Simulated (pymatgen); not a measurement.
# Reading strain from powder lines: Zn₂In₂O₅

Zn₂In₂O₅, hexagonal, space group P6₃mc (No. 186); a = 3.481 Å and c = 23.198 Å (computed by DFT). Kinematic patterns for Cu Kα radiation (1.5418 Å), computed for this cell and for copies with all axes scaled by −1.0 % and +0.5 %.

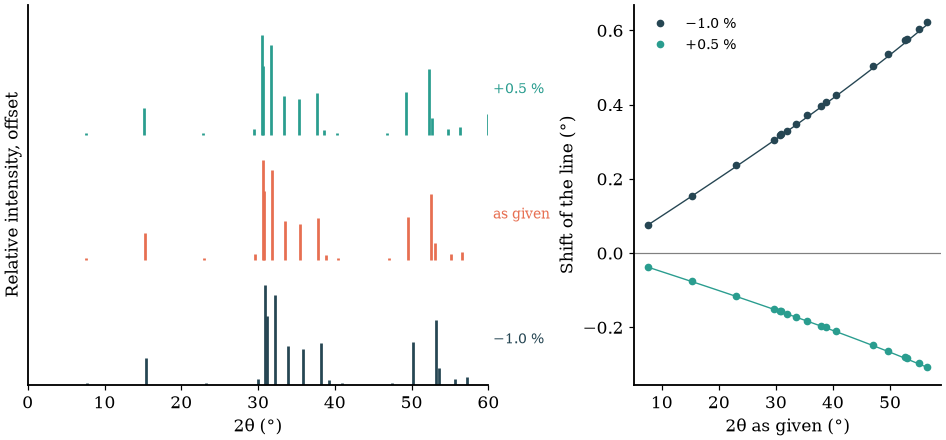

When every axis shrinks by 1.0 %, (002) at 7.62° moves by 0.08° and (1 0 12) at 56.56° by 0.62°. Differentiating Bragg's law gives Δ(2θ) = −2 tan θ · Δd/d (the curves on the right), so the same strain shifts lines at high angles most. That's why lattice constants are best taken from them. Whether Zn₂In₂O₅ takes this structure at room conditions isn't tested here.

What the underlying runs cost (pymatgen, X-ray powder pattern, Zn2In2O5): 2 runs, 1.3 to 1.4 s each, on 1 thread of Arm Neoverse V2, shared host.
